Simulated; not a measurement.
# Ga²⁺ on a Sr site in SrO: computed EPR spectrum

Density-functional theory (PBE) gave the hyperfine couplings of this centre in SrO (spin 1/2), and a spin Hamiltonian with them the powder spectrum at 35 GHz, with a chosen line width of 3.78 mT. Nothing here is fitted to an experiment.

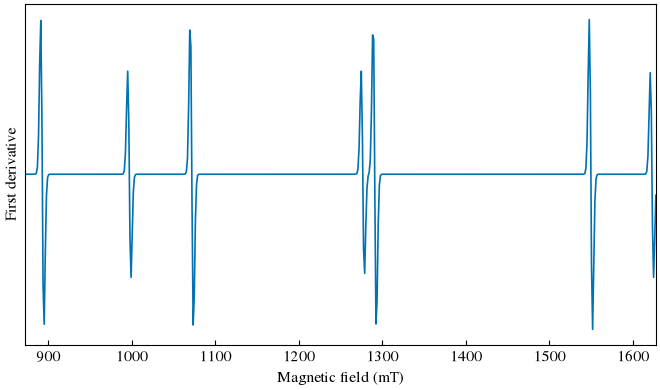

| nucleus | number | distance (Å) | abundance (%) | A_iso (MHz) | principal values (MHz) |
| --- | --- | --- | --- | --- | --- |
| ⁶⁹Ga | 1 | 0.00 | 60.11 | 6083.5 | 6083.5, 6083.5, 6083.5 |
| ¹⁷O | 6 | 2.57 | 0.04 | −37.6 | −68.9, −22.0, −22.0 |

The strongest coupling in the table to an abundant isotope is that of the ⁶⁹Ga nucleus: 6083 MHz or 217 mT. By itself it splits the signal into 4 lines. Two fifths of natural gallium are ⁷¹Ga, with the same spin and a 27 % larger coupling. All atoms stand on the ideal sites of the host crystal. Without any nuclei the signal would lie at 1249.9 mT (g = 2.0007). The g shifts come from orbital moments inside spheres around the atoms. The cell has 16 atoms, which puts neighbouring centres 7.3 Å apart. That is far more crowded than in a dilute crystal. Atoms that lie as near to a neighbouring centre as to this one are left out, among them all Sr atoms, whose nuclei therefore don't show.

Wall times in the study that this comes from, which may hold more runs than are used here (Sr7GaO8, 16 atoms, k-mesh 2×2×2), on shared hosts:

| program | run | level | cutoff | hardware | wall time |
| --- | --- | --- | --- | --- | --- |
| unnamed code | relaxation of atoms and fields at the nuclei | PBE, spin-polarised | 420 eV | 2 threads of Arm Neoverse V1 | 8.2 s |
| unnamed code | SCF and fields at the nuclei | PBE, spin-polarised | 420 eV | 2 threads of Arm Neoverse V1 | 8.6 s |
| unnamed code | SCF and fields at the nuclei | LDA, spin-polarised | 420 eV | 2 threads of Arm Neoverse V1 | 6.1 s |
